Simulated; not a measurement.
# Relaxation around H on the O site in LaOF

H on the O site in LaOF, a crystal with space group P4/nmm: charge state +1, in a supercell of 24 atoms. The atoms were relaxed with PBEsol.

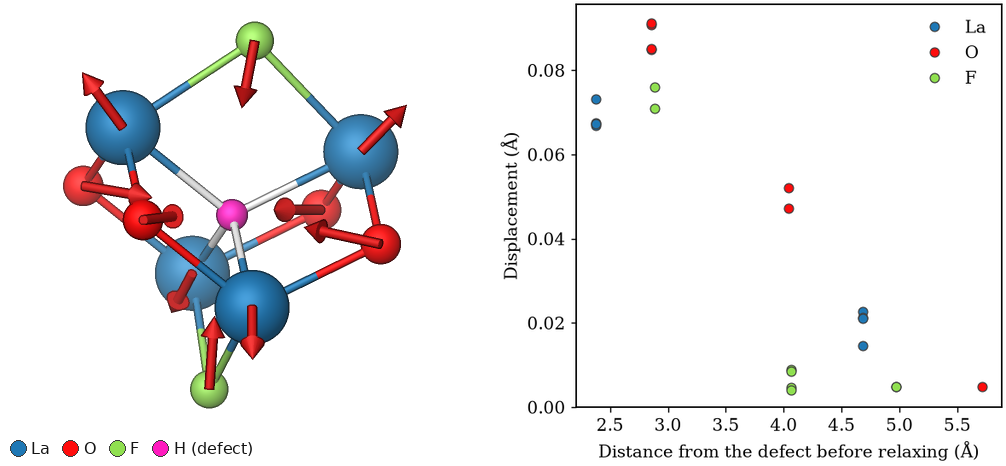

Left: the surroundings of the defect before relaxing, with arrows 16 times as long as the displacements. Right: how far each other atom moves.

The nearest neighbours of the H atom are four La. Their distance from it grows from 2.37 to 2.44 Å on average. The largest displacement of another atom is 0.09 Å; beyond 4.0 Å, half the shortest distance between a defect and its periodic image, no atom moves by more than 0.03 Å.

Measured cost: 19 s on 2 threads of Arm Neoverse V2, shared host (relaxation of atoms, PBEsol, La8HO7F8, 24 atoms, charge +1, k-mesh 1×1×1, cutoff 420 eV).
